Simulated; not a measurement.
# SnPt3 (Pm-3m): phonon-mediated transition temperature, part 2 of 2

Wanted: λ, ω_log and Tc of SnPt3 (Pm-3m). The cell shown first is a relaxed one, from steps not shown here.

DFT PBEsol, scalar-relativistic, plane waves, PAW.

So far, coupling constant λ: step 2 (coupling and resistivity: Fermi–Dirac smearing of 0.25 eV) 0.213. Also log mean phonon energy ħω_log (meV): step 2 7.67.

### Step 3. Resistivity: Fermi–Dirac smearing of 0.25 eV

A wider smearing, here an electronic temperature near 2,900 K, can hold a lattice whose soft mode comes from sharp features of the Fermi surface; what follows then describes hot electrons.

Input file input.yaml:

```yaml
crystal:
  lattice:
    - [4.0063054515, 0.0, 0.0]
    - [0.0, 4.0063054515, 0.0]
    - [0.0, 0.0, 4.0063054515]
  atoms:
    - { symbol: Sn, position: [0.0, 0.0, 0.0] }
    - { symbol: Pt, position: [0.0, 0.5, 0.5] }
    - { symbol: Pt, position: [0.5, 0.0, 0.5] }
    - { symbol: Pt, position: [0.5, 0.5, 0.0] }
kpoints:
  mp_grid: { grid: [8, 8, 8] }
hamiltonian:
  xc: pbesol
scf:
  occupations: { method: fermi_dirac, width: 0.25 }
output:
  eigenvalues: true
phonons:
  method: dfpt
  qmesh: [2, 2, 2]
  temperatures: { t_max: 1000, t_step: 50 }
  qpath:
    path:
      - [[0.0, 0.0, 0.0], [0.0, 0.5, 0.0], [0.5, 0.5, 0.0], [0.0, 0.0, 0.0], [0.5, 0.5, 0.5], [0.0, 0.5, 0.0]]
      - [[0.5, 0.5, 0.5], [0.5, 0.5, 0.0]]
    npoints: 10
  electrical_resistivity:
    mesh: [12, 12, 12]
    temperatures: [20.0, 50.0, 77.0, 100.0, 150.0, 200.0, 300.0, 400.0, 600.0, 800.0]
  superconductivity: { mesh: [12, 12, 12] }
```

Command:

```
dft run input.yaml --threads 4 --pin off --max-ram 10240MiB --backend cpu --events-out ev --progress --plain --runs-dir out
```

Numbers of over 12 decimals in the logs are rounded to 6 here.

What it wrote:

```text
[...]
Crystal: 4 atoms, lattice volume = 64.303 Å³
Basis set: ecut = 420 eV, 1237 PW (Γ), exchange–correlation on 54×54×54 points (8 copies of the dense FFT grid, shifted against one another)
Bands: 43, of which v1, the nominal top of the filled ones, is band 34 counted from 1 (33 counted from 0)
Symmetry: 48 space group operations
k-points: 35 of 512
[...]
SCF iter   1: F=—  HF=-43102.963934 eV  |F-HF|=—  |Δ(HF+E_count)|=         —  Δρ=5.33e-3  dr2=1.52e-2  ethr=1.77e-3  ⟨swp⟩=6.9  Hψ=5892  notcnv=0
[...]
SCF iter  10: F=-43102.960023 eV  HF=-43102.960023 eV  |F-HF|=7.28e-12  |Δ(HF+E_count)|=  1.46e-11  Δρ=1.99e-8  dr2=1.25e-13  ethr=1.00e-12  ⟨swp⟩=5.3  Hψ=5652  notcnv=0
SCF 1 converged in 10 iterations: F = -43102.960023 eV  dr2 = 1.25e-13
[...]
SCF iter   7: F=-43102.960023 eV  HF=-43102.960023 eV  |F-HF|=7.28e-12  |Δ(HF+E_count)|=  2.91e-11  Δρ=1.25e-8  dr2=8.85e-14  ethr=1.00e-12  ⟨swp⟩=1.0  Hψ=3150  notcnv=0
SCF 2 converged in 7 iterations: F = -43102.960023 eV  dr2 = 8.85e-14
[...]
NSCF: frozen V_eff on 35 k-points
[...]
SCF iter   1: F=—  HF=-43102.963934 eV  |F-HF|=—  |Δ(HF+E_count)|=         —  Δρ=5.33e-3  dr2=1.52e-2  ethr=1.77e-3  ⟨swp⟩=6.9  Hψ=5892  notcnv=0
[...]
SCF iter  10: F=-43102.960023 eV  HF=-43102.960023 eV  |F-HF|=7.28e-12  |Δ(HF+E_count)|=  1.46e-11  Δρ=1.90e-8  dr2=1.16e-13  ethr=1.00e-12  ⟨swp⟩=2.1  Hψ=2683  notcnv=0
SCF 3 converged in 10 iterations: F = -43102.960023 eV  dr2 = 1.16e-13
[...]
SCF converged after 10 iterations
Free energy (F): -43102.960023 eV
[...]
Internal energy: -43102.631914 eV  (E = F + TS)
E sigma→0 (E₀):  -43102.795968 eV
Entropy (-TS):   -0.328109 eV (-82.027 meV/atom)
Fermi energy:    21.507226 eV
[...]
--- Band table (eV; the first three rows and the last of 35) ---
  k-point 0: bands = [... 30 lower, 20.1688, 20.1688, 21.0061, 21.5373, 21.5373, 21.5373, 24.3460, 27.6309, ... 5 higher]
  k-point 1: bands = [... 30 lower, 20.2028, 20.2028, 20.8370, 21.5378, 21.8561, 21.8561, 24.6613, 27.4171, ... 5 higher]
  k-point 2: bands = [... 30 lower, 19.8009, 20.0452, 20.4380, 21.5391, 22.9203, 22.9203, 24.1878, 27.4897, ... 5 higher]
  k-point 34: bands = [... 30 lower, 19.3257, 19.3257, 20.6090, 21.0876, 21.0876, 21.0876, 22.3374, 25.0202, ... 5 higher]
[...]
ASR residual: 3.683e-4 → 0.000e0 eV/Å²; symmetrization residual: 4.067e-7 eV/Å²
  ASR residual per site (eV/Å²): 1.25e-4 3.68e-4 3.68e-4 3.68e-4
[...]
--- Phonons (arbitrary-q DFPT): 4 irreducible q on the 2×2×2 mesh ---
[...]
interpolated dispersion: 62 rows × 12 modes
[...]
--- Electrical resistivity: potentials and phonons of a 2×2×2 supercell ---
[...]
at the Fermi level of each mesh (of a tensor a third of its trace):
[...]
12×12×12                     0.6307              2.4345    0.2224    0.2655           7.232
          6×6×6                     0.2800              2.2269    0.1050    0.1302           8.225
          3×3×3                    53.2678              2.8452    0.3992   41.6460           8.244
  resistivity on the deck's mesh, µΩ·cm:
[...]
20.00     8.0737e-1              no     8.0738e-1     8.0737e-1     8.0737e-1        1.2146e0         7.9705e-1
     50.00      5.5745e0              no      5.5745e0      5.5745e0      5.5745e0        6.6289e0          5.5511e0
     77.00      1.0484e1              no      1.0484e1      1.0484e1      1.0484e1        1.1960e1          1.0531e1
    100.00      1.4534e1              no      1.4534e1      1.4534e1      1.4534e1        1.6386e1          1.4644e1
    150.00      2.2926e1              no      2.2926e1      2.2926e1      2.2926e1        2.5650e1          2.3159e1
    200.00      3.0945e1              no      3.0945e1      3.0945e1      3.0945e1        3.4592e1          3.1294e1
    300.00      4.6253e1              no      4.6253e1      4.6253e1      4.6253e1        5.2023e1          4.6793e1
    400.00      6.0814e1              no      6.0814e1      6.0814e1      6.0814e1        6.9244e1          6.1460e1
    600.00      8.7811e1              no      8.7811e1      8.7811e1      8.7811e1        1.0277e2          8.8331e1
    800.00      1.1186e2              no      1.1186e2      1.1186e2      1.1186e2        1.3440e2          1.1196e2
[...]
vibrations of 8 cells: unjudged by the run; compare a larger repeat
[...]
--- Superconductivity: potentials and phonons of a 2×2×2 supercell ---
           mesh         λ    ħω_log (meV)  μ* declared at (meV)
       12×12×12    0.2224           7.232                9.615
          6×6×6    0.1050           8.225               10.520
          3×3×3    0.3992           8.244                9.651
  λ by the species' shares of the modes' patterns: Sn 0.0256, Pt 0.1968
[...]
0.08      0.004         0.004    none_found    none_found    none_found    none_found     none_found
      0.10      0.001         0.001    none_found    none_found    none_found    none_found     none_found
      0.12      0.000         0.000    none_found    none_found    none_found    none_found     none_found
      0.13      0.000         0.000    none_found    none_found    none_found    none_found     none_found
      0.14      0.000         0.000    none_found    none_found    none_found    none_found     none_found
      0.16      0.000         0.000    none_found    none_found    none_found    none_found     none_found
      0.20          -             -    none_found    none_found    none_found    none_found     none_found
  none_found: no transition down to 0.1 K
[...]
not converged in the mesh (λ): between neighbouring meshes, the two finest first, λ moves by 52.78 % and 280.09 % and the anisotropic transition temperature over the full bandwidth at μ* = 0.13 by nothing (neither mesh has one) and (not known); converged means that the two finest part by at most 2.00 % and 5.00 %
  vibrations of 8 cells: unjudged by the run; compare a larger repeat
[...]
```

It took 4.5 min on 4 threads of Arm Neoverse V2, shared host; peak memory 2.7 GiB; 17 min of CPU time.

This step gave:

- zero point energy: 0.08074 eV/cell
- resistivity at 300 K: 46.25 μΩ cm
- coupling constant λ: 0.2224
- density of states at the Fermi level: 0.6307 states/eV a spin and cell
- log mean phonon energy ħω_log: 7.232 meV
- transport coupling constant λ_tr: 0.2655, 0.2655, 0.2655 (xx, yy, zz)
- Drude plasma energy: 2.434, 2.434, 2.434 eV (xx, yy, zz)
- resistivity times mean free path: 31.43, 31.43, 31.43 × 10⁻¹⁶ Ω m² (xx, yy, zz)
- second-moment phonon energy ħω₂: 9.615 meV

An empty cell: under 1 mK by a formula, or no transition down to the floor of the Eliashberg search. Transition temperatures:

```
  μ*  McMillan Tc (K)  Allen–Dynes Tc (K)
0.08          0.00439             0.00442
 0.1                -                   -
0.12                -                   -
0.13                -                   -
0.14                -                   -
0.16                -                   -
 0.2                -                   -
```

The Eliashberg function α²F has structure finer than the step of the table below, so its rows give means over 1 meV, whole bins alone (the curve runs from 0.087 to 22.3 meV). Peaks (meV: height): α²F 5.0: 0.101, 8.1: 0.0628, 11.1: 0.216, 20.9: 0.154; α²F tr 5.0: 0.131, 8.1: 0.0655, 11.1: 0.269, 20.7: 0.0962.

The Eliashberg function α²F by phonon energy; means over each step:

```
phonon energy (meV)      α²F   α²F tr
                  1   1.1e-4   2.8e-5
                  2  0.00302  0.00123
                  3   0.0236   0.0320
                  4   0.0602   0.0803
                  5   0.0919    0.117
                  6   0.0513   0.0637
                  7   0.0308   0.0341
                  8   0.0489   0.0509
                  9   0.0390   0.0417
                 10   0.0451   0.0473
                 11    0.144    0.182
                 12    0.122    0.142
                 13   0.0723   0.0686
                 14   0.0357   0.0436
                 15   0.0242   0.0331
                 16   0.0137   0.0216
                 17  0.00934   0.0187
                 18  0.00792   0.0117
                 19   0.0120   0.0123
                 20   0.0227   0.0300
                 21   0.0813   0.0580
```

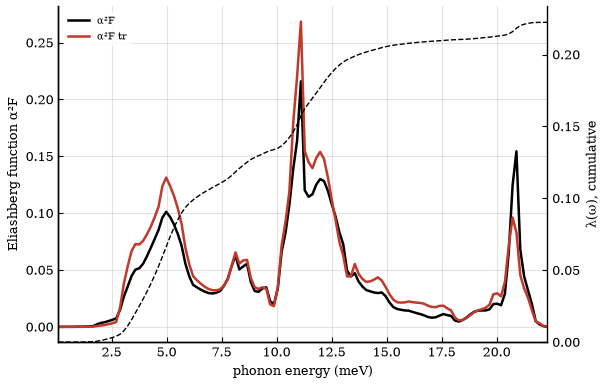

Eliashberg function α²F against phonon energy. The dashed line is the running λ.

The Eliashberg function α²F has structure finer than the step of the table below, so its rows give means over 2 meV, whole bins alone (the curve runs from 0.087 to 22.3 meV). Peaks (meV: height): α²F 5.0: 0.101, 8.1: 0.0628, 11.1: 0.216, 20.9: 0.154; Sn 10.9: 0.0189, 20.9: 0.109; Pt 5.0: 0.0978, 8.1: 0.0593, 11.1: 0.198, 20.9: 0.0454.

The Eliashberg function α²F by phonon energy; means over each step:

```
phonon energy (meV)      α²F       Sn       Pt
                  2  0.00440   5.5e-4  0.00385
                  4   0.0618  0.00269   0.0591
                  6   0.0566  0.00266   0.0540
                  8   0.0435  0.00248   0.0410
                 10   0.0650  0.00611   0.0589
                 12    0.121   0.0153    0.106
                 14   0.0384  0.00968   0.0288
                 16   0.0142  0.00625  0.00793
                 18  0.00869  0.00386  0.00485
                 20   0.0420   0.0252   0.0168
```

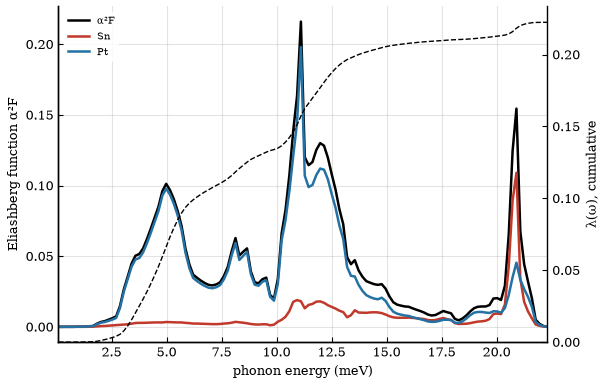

Eliashberg function α²F, plotted against phonon energy. The dashed line is the running λ.

### Step 4. Results

```yaml
meshes: q 2×2×2, k 8×8×8, scattering 12×12×12
coupling_constant_lambda: 0.222
log_mean_phonon_energy_omega_log: 7.23 meV
```

In the last run (PBEsol, q 2×2×2, k 8×8×8, scattering 12×12×12), with λ = 0.22 and ħω_log = 7.23 meV, Tc at μ* = 0.13 is under 1 mK by the formulas. In that run Allen and Dynes's formula gives no transition above 0.05 K at μ* = 0.10 or more. By the run's own test λ is not converged in the fine mesh: it moves by 53 % between the two finest, and by up to 717 % in the other runs. The run's transport test calls it not converged in the mesh; ρ(300 K) moves by 37 % in the component that moves most. Over the runs, λ takes the values 0.213 and 0.222, in the order shown. A wide smearing, an electronic temperature of thousands of kelvin, holds the lattice stable and may only mask the instability. No spin–orbit coupling, which matters for Pt. μ* is a typed number, phonons are harmonic, and spin fluctuations are left out; with λ this near or under μ*(1 + 0.62 λ), the formulas give Tc only to its order of magnitude, or none.

[Logs are printed without paths, hosts, clocks, repeated set-up lines and the standing remarks that a program may print on its own settings, such as how far it seeks lower states.]

[Hosts, paths, dates, database ids (printed as entryN), source tags and the programs' standing remarks are cut or masked in the printed files.]
